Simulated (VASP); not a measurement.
# A VASP study of NbB2 (PBEsol): structure first, properties next

What structure and properties does PBEsol give NbB2, and how near are they to the measured ones? The steps: relaxing cell and atoms (PBEsol), single point with fields (PBEsol), bands along the symmetry lines (PBEsol), total and projected DOS (PBEsol), zone-centre phonons (PBEsol) and core-level energies (PBEsol). The start is a cell from a database of measured crystal structures.

Program: VASP 6.6.1. Level of theory: PBEsol; plane waves and PAW (Nb_sv, B). Results are calculated unless marked as measured.

**What experiment says.**

For NbB2, AlB2-type hexagonal (earlier experiment), “High critical field superconductivity at ambient pressure in MoB2 stabilized in the P6/mmm structure via Nb substitution” (2023, arxiv:2212.14869) quotes earlier work: lattice constant a 3.1024 Å [literature value quoted from ref. 28]; lattice constant c 3.3196 Å [literature value quoted from ref. 28].

This is a report of a sequence of runs, with most program output left out.

**1. The starting structure**

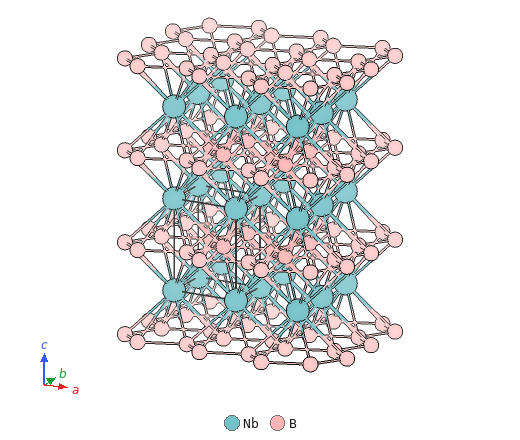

Start, viewed slightly off an axis; niobium teal, boron pink. 2×2×2 cells are drawn. Some periodic images of atoms are drawn too.

Structure file:

```xyz
3
Lattice="3.1100 0.0000 0.0000 -1.5550 2.6933 0.0000 0.0000 0.0000 3.2700" Properties=species:S:1:pos:R:3 pbc="T T T"
Nb    0.0000    0.0000    0.0000
B     0.0000    1.7956    1.6350
B     1.5550    0.8978    1.6350
```

**2. Relaxing cell and atoms (PBEsol)**

The start need not lie at this functional's minimum. ISIF = 3 frees volume, shape and positions, and EDIFFG sets the threshold on forces and stress at which the search stops. PBEsol restores the gradient expansion of exchange and is tuned for the cells of solids.

INCAR reads:

```
SYSTEM = NbB2
PREC = Accurate
ENCUT = 420
EDIFF = 1E-06
NELM = 100
ISMEAR = 0
SIGMA = 0.05
LREAL = .FALSE.
ALGO = Normal
GGA = PS
NBANDS = 15
LASPH = .TRUE.
LORBIT = 11
LWAVE = .FALSE.
LCHARG = .FALSE.
KPAR = 2
IBRION = 2
NSW = 60
ISIF = 3
EDIFFG = -0.01
```

POSCAR reads:

```
NbB2
1.0
    3.1100000000      0.0000000000      0.0000000000
   -1.5550000000      2.6933390058      0.0000000000
    0.0000000000      0.0000000000      3.2700000000
Nb B
1 2
Direct
    0.0000000000      0.0000000000      0.0000000000
    0.3333333333      0.6666666667      0.5000000000
    0.6666666667      0.3333333333      0.5000000000
```

KPOINTS reads:

```
Automatic mesh
0
Gamma
8 8 7
0 0 0
```

Potentials, in the order of the species: Nb_sv and B (PBE family, release 64).

Command:

```console
> mpirun -np 2 vasp_std
```

Run time: 60 s. Hardware: 2 MPI ranks of AMD EPYC 7R43, shared host; peak memory 0.2 GiB.

This run has no spin polarisation. Its electron count is odd, so without a moment it is a metal by construction. The k-mesh is coarse for a metal. The PAW data sets were made with PBE, which is usual practice but a small mismatch for other functionals. The run keeps the 24 symmetry operations of its start, so it cannot find a distortion of lower symmetry.

Step by step:

| step | energy less that of the first step (eV) | largest force (eV/Å) | pressure (GPa) | volume (Å³) |
| --- | --- | --- | --- | --- |
| 1 | 0.0000 | 0.0000 | -1.53 | 27.39 |
| 2 | -0.0042 | 0.0000 | 2.60 | 27.04 |
| 3 | -0.0048 | 0.0000 | 1.55 | 27.13 |
| 4 | -0.0060 | 0.0000 | -0.60 | 27.34 |
| 5 | -0.0062 | 0.0000 | -0.02 | 27.28 |

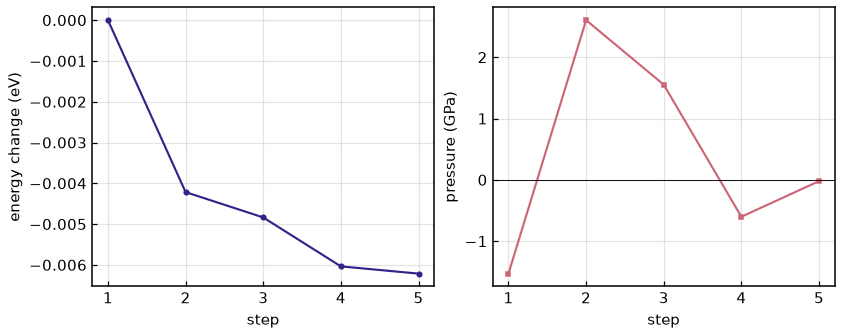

Energy and pressure along the relaxation.

| conventional cell, symmetrised | before | after | change |
| --- | --- | --- | --- |
| a (Å) | 3.110 | 3.087 | -0.7 % |
| b (Å) | 3.110 | 3.087 | -0.7 % |
| c (Å) | 3.270 | 3.306 | +1.1 % |
| volume (Å³/atom) | 9.13 | 9.09 | -0.4 % |

Final coordinates:

```cif
data_structure
_symmetry_space_group_name_H-M 'P 1'
_symmetry_Int_Tables_number 1
_cell_length_a 3.0869
_cell_length_b 3.0869
_cell_length_c 3.3056
_cell_angle_alpha 90.000
_cell_angle_beta 90.000
_cell_angle_gamma 120.000
_cell_volume 27.28
loop_
_atom_site_label
_atom_site_type_symbol
_atom_site_fract_x
_atom_site_fract_y
_atom_site_fract_z
_atom_site_occupancy
Nb1 Nb 0.00000 0.00000 0.00000 1
B2 B 0.33333 0.66667 0.50000 1
B3 B 0.66667 0.33333 0.50000 1
```

This step gave:

| Property | Result |
| --- | --- |
| electrons | 19 |
| bands | 15 |
| irreducible k-points | 40 |
| symmetry operations | 24 |
| free energy (TOTEN) | -27.40 eV |
| energy at zero smearing | -27.40 eV |
| Fermi energy | 12.66 eV |
| pressure | -0.02165 GPa |
| metallic | yes |
| SCF cycles over all ionic steps | 42 |

It ends with forces that vanish by symmetry and a pressure of -0.02 GPa. The volume lies -0.4 % from that of the database's start, which holds the thermal and zero-point expansion of its experiment.

**3. Single point with fields (PBEsol)**

A single point on the relaxed cell gives a clean self-consistent state, with density, ELF and potential written out.

INCAR, as its differences from that of step 2:

```diff
@@ -14,7 +14,5 @@
 LWAVE = .FALSE.
-LCHARG = .FALSE.
-KPAR = 2
-IBRION = 2
-NSW = 60
-ISIF = 3
-EDIFFG = -0.01
+LCHARG = .TRUE.
+ISIF = 2
+LELF = .TRUE.
+LVHAR = .TRUE.
```

POSCAR reads:

```
NbB2
1.0
    3.0869409239      0.0000000000      0.0000000000
   -1.5434704619      2.6733692601      0.0000000000
    0.0000000000      0.0000000000      3.3056034464
Nb B
1 2
Direct
    0.0000000000      0.0000000000      0.0000000000
    0.3333333333      0.6666666667      0.5000000000
    0.6666666667      0.3333333333      0.5000000000
```

KPOINTS is that of step 2.

Command:

```console
> mpirun -np 2 vasp_std
```

Run time: 22 s. Hardware: 2 MPI ranks; peak memory 0.18 GiB; 42 s of CPU time.

Numbers from this step:

* SCF cycles: 13
* bands: 16
* pressure: -0.03542 GPa

Valence electrons inside each PAW sphere by angular momentum. Sphere charges, by row:

| atom | s (e) | p (e) | d (e) | tot (e) |
| --- | --- | --- | --- | --- |
| Nb1 | 2.152 | 6.058 | 2.582 | 10.79 |
| B2 | 0.667 | 1.306 | 0 | 1.973 |
| B3 | 0.667 | 1.306 | 0 | 1.973 |

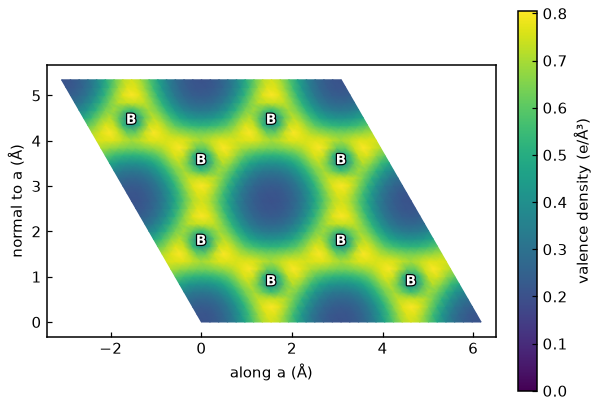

Valence density in the ab plane at fractional z = 0.500, with atoms of B within 0.2 Å of it. It is the smooth field of the valence electrons, not physical close to the nuclei.

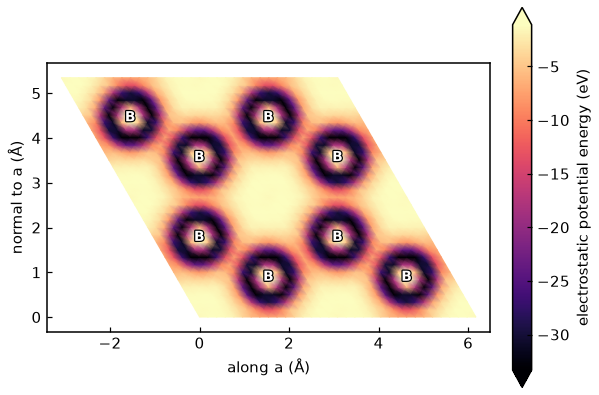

Electrostatic potential energy in the ab plane at fractional z = 0.500, with atoms of B within 0.2 Å of it. With pseudopotentials it is smooth inside the atoms' cores, unlike the true potential.

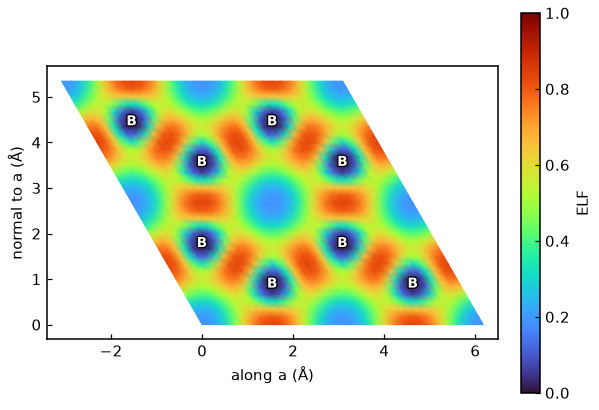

ELF in the ab plane at fractional z = 0.500, with atoms of B within 0.2 Å of it. It is the smooth field of the valence electrons, not physical close to the nuclei.

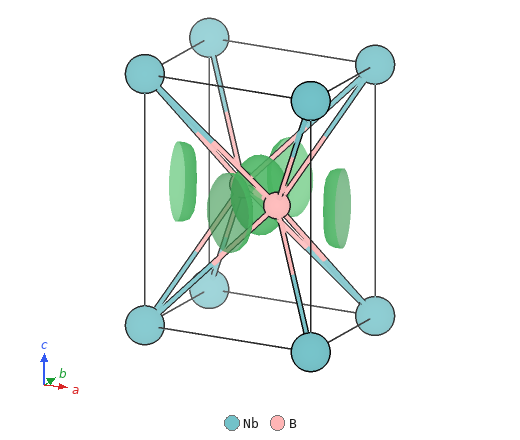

Surface of ELF = 0.76.

In this run the pressure is -0.04 GPa, small enough to go on.

**4. Bands along the symmetry lines (PBEsol)**

Levels along the symmetry lines show where the bands peak and cross; KPOINTS_OPT computes them in the converged potential.

INCAR reads:

```
SYSTEM = NbB2
PREC = Accurate
ENCUT = 420
EDIFF = 1E-06
NELM = 100
ISMEAR = 0
SIGMA = 0.05
LREAL = .FALSE.
ALGO = Normal
GGA = PS
NBANDS = 22
LASPH = .TRUE.
LORBIT = 11
LWAVE = .FALSE.
LCHARG = .FALSE.
KPAR = 2
```

POSCAR is that of step 3.

KPOINTS is that of step 3.

KPOINTS_OPT reads:

```
Line mode
16
Line-mode
Reciprocal
  0.00000000   0.00000000   0.00000000 GAMMA
  0.50000000   0.00000000   0.00000000 M

  0.50000000   0.00000000   0.00000000 M
  0.33333333   0.33333333   0.00000000 K

  0.33333333   0.33333333   0.00000000 K
  0.00000000   0.00000000   0.00000000 GAMMA

  0.00000000   0.00000000   0.00000000 GAMMA
  0.00000000   0.00000000   0.50000000 A

  0.00000000   0.00000000   0.50000000 A
  0.50000000   0.00000000   0.50000000 L

  0.50000000   0.00000000   0.50000000 L
  0.33333333   0.33333333   0.50000000 H

  0.33333333   0.33333333   0.50000000 H
  0.00000000   0.00000000   0.50000000 A

  0.50000000   0.00000000   0.50000000 L
  0.50000000   0.00000000   0.00000000 M

  0.33333333   0.33333333   0.00000000 K
  0.33333333   0.33333333   0.50000000 H
```

Command:

```console
> mpirun -np 2 vasp_std
```

Run time: 61 s. Hardware: 2 MPI ranks; peak memory 0.24 GiB; 2 min of CPU time.

Spin-orbit coupling is off here; it would split degenerate levels.

This step gave:

```yaml
bands: 22
pressure: -0.02179 GPa
```

The electronic bands at the labelled points (eV, zero at the Fermi level; # counts the bands kept):

| point | #1 | #2 | #3 | #4 | #5 | #6 | #7 | #8 |
| --- | --- | --- | --- | --- | --- | --- | --- | --- |
| Γ | -4.39 | -4.37 | -4.37 | -3.19 | 1.26 | 1.26 | 3.16 | 3.16 |
| M | -9.83 | -5.30 | -4.55 | -4.28 | 0.31 | 1.72 | 2.61 | 3.23 |
| K | -9.17 | -8.61 | -3.85 | -3.85 | 0.01 | 0.01 | 1.09 | 7.41 |
| Γ | -4.39 | -4.37 | -4.37 | -3.19 | 1.26 | 1.26 | 3.16 | 3.16 |
| A | -8.69 | -1.99 | -1.99 | -1.80 | -1.80 | -1.21 | -1.21 | 0.62 |
| L | -8.22 | -6.33 | -5.90 | -3.43 | 2.16 | 2.99 | 3.59 | 5.11 |
| H | -10.24 | -6.23 | -4.37 | -4.37 | 2.24 | 4.70 | 4.70 | 5.14 |
| A | -8.69 | -1.99 | -1.99 | -1.80 | -1.80 | -1.21 | -1.21 | 0.62 |
| jump to L | -8.22 | -6.33 | -5.90 | -3.43 | 2.16 | 2.99 | 3.59 | 5.11 |
| M | -9.83 | -5.30 | -4.55 | -4.28 | 0.31 | 1.72 | 2.61 | 3.23 |
| jump to K | -9.17 | -8.61 | -3.85 | -3.85 | 0.01 | 0.01 | 1.09 | 7.41 |
| H | -10.24 | -6.23 | -4.37 | -4.37 | 2.24 | 4.70 | 4.70 | 5.14 |

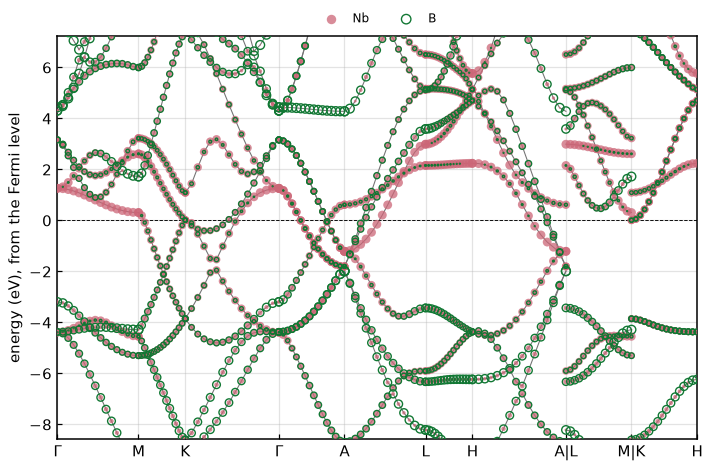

Electronic bands along the path; dots are coloured as in the legend, and their area grows with the weight.

There is no gap at this level.

**5. Total and projected DOS (PBEsol)**

A density of states needs more k-points than a total energy; ISMEAR = -5 takes tetrahedra, and LORBIT projects the states on the PAW spheres. The mesh is finer than in the run before.

INCAR, as its differences from that of step 4:

```diff
@@ -5,3 +5,3 @@
 NELM = 100
-ISMEAR = 0
+ISMEAR = -5
 SIGMA = 0.05
@@ -16 +16,2 @@
 KPAR = 2
+NEDOS = 2001
```

POSCAR is that of step 4.

KPOINTS reads:

```
Automatic mesh
0
Gamma
12 12 10
0 0 0
```

Command:

```console
> mpirun -np 2 vasp_std
```

Run time: 58 s. Hardware: 2 MPI ranks; peak memory 0.27 GiB.

With tetrahedra the forces and stress of a metal are not exact derivatives of the energy.

This step gave:

```
irreducible k-points   : 114
Fermi energy           : 12.69 eV
pressure               : -0.02543 GPa
DOS at the Fermi level : 1.019 states/eV/cell
```

The density of states has structure finer than the step of the table below, so its rows give means over 1 eV, whole bins alone (the curve runs from -12.0 to 6.53 eV). Peaks (eV: height): total -6.3: 1.88, -4.8: 3.48, -4.0: 1.94, 2.6: 2.31; Nb d -4.8: 0.883, -4.0: 0.597, 2.6: 1.54, 5.2: 0.636; B p -6.3: 0.775, -4.8: 1.07, 2.6: 0.290, 5.4: 0.436; Nb p -6.3: 0.0467, -4.8: 0.133, -4.0: 0.0838, 6.4: 0.0374; B s -11.4: 0.436, -9.2: 0.230, 3.7: 0.0957, 5.3: 0.168.

States under -12.0 eV and over 6.5 eV are left out. Density of states against energy, zero at the Fermi level; means over each step; values in states/eV/cell:

| energy (eV) | total | Nb d | B p | Nb p | B s | Nb s |
| --- | --- | --- | --- | --- | --- | --- |
| -11 | 0.744 | 0.0705 | 0.0816 | 0.0164 | 0.293 | 0.0129 |
| -10 | 0.273 | 0.0220 | 0.0453 | 0.00825 | 0.0925 | 0.00468 |
| -9 | 0.658 | 0.0650 | 0.146 | 0.0179 | 0.183 | 0.00840 |
| -8 | 0.603 | 0.0699 | 0.165 | 0.0128 | 0.108 | 0.0177 |
| -7 | 0.783 | 0.104 | 0.264 | 0.0170 | 0.0625 | 0.0296 |
| -6 | 1.29 | 0.223 | 0.488 | 0.0303 | 0.0403 | 0.0291 |
| -5 | 2.03 | 0.495 | 0.650 | 0.0670 | 0.0240 | 0.0180 |
| -4 | 1.61 | 0.512 | 0.413 | 0.0560 | 0.00664 | 0.00281 |
| -3 | 0.735 | 0.339 | 0.132 | 0.00519 | 0.00116 | 0.00105 |
| -2 | 0.174 | 0.0971 | 0.0208 | 6.1e-4 | 3.1e-4 | 1.0e-4 |
| -1 | 0.565 | 0.327 | 0.0741 | 0.00150 | 0.00123 | 6.6e-4 |
| 0 | 1.03 | 0.598 | 0.142 | 0.00509 | 0.0133 | 0.00217 |
| 1 | 1.40 | 0.825 | 0.190 | 0.00785 | 0.0287 | 0.00743 |
| 2 | 1.61 | 1.05 | 0.194 | 0.00860 | 0.0368 | 0.00622 |
| 3 | 1.74 | 1.11 | 0.219 | 0.0145 | 0.0696 | 0.0100 |
| 4 | 0.931 | 0.482 | 0.144 | 0.0100 | 0.0633 | 0.0237 |
| 5 | 1.19 | 0.461 | 0.262 | 0.0144 | 0.101 | 0.0303 |
| 6 | 1.39 | 0.421 | 0.332 | 0.0320 | 0.122 | 0.0430 |

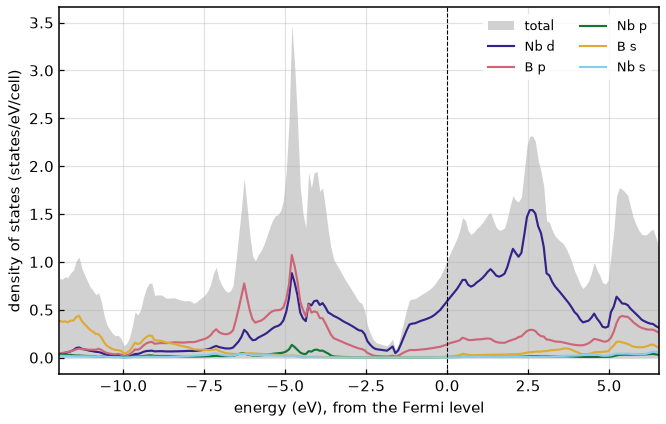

Density of states against energy.

The finer mesh and the other smearing move the Fermi level by +0.04 eV from the 8×8×7 run, a small shift, which tests the Fermi level alone. Of the states within 0.3 eV of the Fermi level, the largest shares in the PAW spheres are Nb d 58 % and B p 14 %. The rest lies in smaller channels or between the spheres.

**6. Zone-centre phonons (PBEsol)**

Zone-centre modes test whether the atoms sit at a minimum within this cell. IBRION = 8 takes the force constants from linear response, which needs tightly converged orbitals.

INCAR reads:

```
SYSTEM = NbB2
PREC = Accurate
ENCUT = 420
EDIFF = 1E-08
NELM = 100
ISMEAR = 1
SIGMA = 0.2
LREAL = .FALSE.
ALGO = Normal
GGA = PS
NBANDS = 15
LASPH = .TRUE.
LORBIT = 11
LWAVE = .FALSE.
LCHARG = .FALSE.
KPAR = 2
IBRION = 8
ISIF = 2
```

POSCAR is that of step 5.

KPOINTS reads:

```
Automatic mesh
0
Gamma
14 14 12
0 0 0
```

Command:

```console
> mpirun -np 2 vasp_std
```

Wall time 20 min (2 MPI ranks); peak memory 0.99 GiB.

Energies printed during the response cycles are not total energies of the cell.

This step gave:

| Item | Value |
| --- | --- |
| bands | 15 |
| irreducible k-points | 168 |
| pressure of the cell | -0.04868 GPa |
| largest force of the cell | 0 eV/Å |
| Fermi energy | 12.63 eV |

The modes at Γ (shares of kinetic energy by element, %):

| mode | frequency (cm⁻¹) | symmetry | Nb % | B % |
| --- | --- | --- | --- | --- |
| 1 | -0.5 | acoustic | 81 | 19 |
| 2 | -0.5 | acoustic | 81 | 19 |
| 3 | 0.0 | acoustic | 81 | 19 |
| 4 | 434.9 | E1u | 19 | 81 |
| 5 | 434.9 | E1u | 19 | 81 |
| 6 | 488.0 | A2u | 19 | 81 |
| 7 | 552.1 | Bg | 0 | 100 |
| 8 | 823.3 | E2g | 0 | 100 |
| 9 | 823.3 | E2g | 0 | 100 |

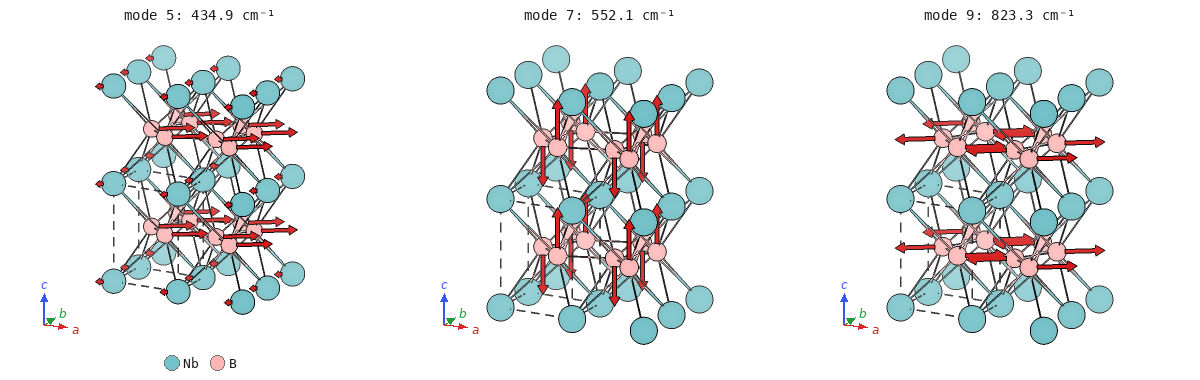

Displacement patterns of modes 5, 7 and 9 at Γ; arrows are exaggerated. 2×2×2 cells are drawn. Some periodic images of atoms are drawn too.

The three acoustic modes lie within 0.5 cm⁻¹ of zero, and all others are real. By the characters of their eigenvectors the optical modes sort into (cm⁻¹) Raman active: E2g 823; infrared active: E1u 435, A2u 488; silent: Bg 552. B labels carry no number here, since it depends on the setting of the axes. With a centre of inversion no mode is active in both.

**7. Core-level energies (PBEsol)**

Core levels shift with the potential at each site, so they tell like atoms on unlike sites apart.

INCAR reads:

```
SYSTEM = NbB2
PREC = Accurate
ENCUT = 420
EDIFF = 1E-06
NELM = 100
ISMEAR = 0
SIGMA = 0.05
LREAL = .FALSE.
ALGO = Normal
GGA = PS
NBANDS = 15
LASPH = .TRUE.
LORBIT = 11
LWAVE = .FALSE.
LCHARG = .FALSE.
KPAR = 2
ICORELEVEL = 1
```

POSCAR is that of step 6.

KPOINTS reads:

```
Automatic mesh
0
Gamma
8 8 7
0 0 0
```

Command:

```console
> mpirun -np 2 vasp_std
```

It took 18 s on 2 MPI ranks; peak memory 0.21 GiB; 35 s of CPU time.

These are scalar-relativistic Kohn-Sham levels of the ground state, with no core hole, so they are not binding energies.

This step gave:

```
irreducible k-points : 40
Fermi energy         : 12.66 eV
pressure             : -0.03728 GPa
```

Kohn-Sham core levels. Core levels, by row:

| atom | shell | level below the Fermi level (eV) |
| --- | --- | --- |
| Nb1 | 1s | 18802 |
| Nb1 | 2s | 2628 |
| Nb1 | 2p | 2346 |
| Nb1 | 3s | 436.2 |
| Nb1 | 3p | 344 |
| Nb1 | 3d | 193.6 |
| B2 | 1s | 174.2 |
| B3 | 1s | 174.2 |

Atoms of one element give levels within 0.1 eV of each other.

**8. Summary of results**

```json
{"relaxed volume": "9.093 Å³/atom", "relaxed conventional cell a, b, c": "3.087, 3.087, 3.306 Å; angles 90.0, 90.0, 120.0°", "space group after relaxing, within 0.02 Å": "P6/mmm (No. 191)", "band gap": "none, a metal", "DOS at the Fermi level": "1.02 states/eV/cell", "highest zone-centre mode": "823 cm⁻¹", "shallowest level of the frozen cores": "B2 1s, 174.2 eV deep"}
```

What this shows: With PBEsol, NbB2 relaxes to 9.093 Å³/atom in space group P6/mmm (held by the symmetry of the run) and comes out as a metal. Against the listed cell the volume lies -0.4 % (a -0.7 %, c +1.1 %). Bands along the symmetry lines (PBEsol): Of the bands kept, 4 cross the Fermi level on this path. Zone-centre phonons (PBEsol): The highest mode in this list at Γ, 823.3 cm⁻¹, is mostly motion of B (100 % of the kinetic energy). Spin-orbit coupling is left out; it would split some degenerate bands. The k-sampling is coarse for a metal, so the Fermi level, pressures and the shape of the cell carry errors. With an odd electron count and no spin the cell is a metal by construction. Modes at Γ alone can't show that the crystal is stable at other wave vectors. No search among competing phases was made, and a listed structure need not be the one stable at ambient conditions. All values are for a static lattice at zero temperature.

Calculation against experiment:

| quantity | measured | PBEsol |
| --- | --- | --- |
| lattice constant a (Å) | 3.1024 | 3.087 (-0.5 %) |
| lattice constant c (Å) | 3.3196 | 3.306 (-0.4 %) |

Measured values from arxiv:2212.14869 (2023).

How well it matches: The lattice constant a is off by -0.5 %: good agreement. The lattice constant c is off by -0.4 %: good agreement. The grades are ours: good and fair within 0.7 and 1.5 % for the lattice constant a and 0.8 and 2 % for the lattice constant c. Zero-point motion and thermal expansion are not in the computed lattice constants.

[Lines on the potential files, build, host, timing and source positions are cut from VASP's logs without a mark.]

[Logs are printed without paths, hosts, clocks, repeated set-up lines and the standing remarks that a program may print on its own settings, such as how far it seeks lower states.]

[Hosts, paths, dates, database ids (printed as entryN), source tags and the programs' standing remarks are cut or masked in the printed files.]

[A measured line is paired with the nearest computed mode of its activity, which favours agreement.]

[In band tables of VASP the shares of atoms and orbitals are scaled to a sum of 1 inside the atoms' spheres.]
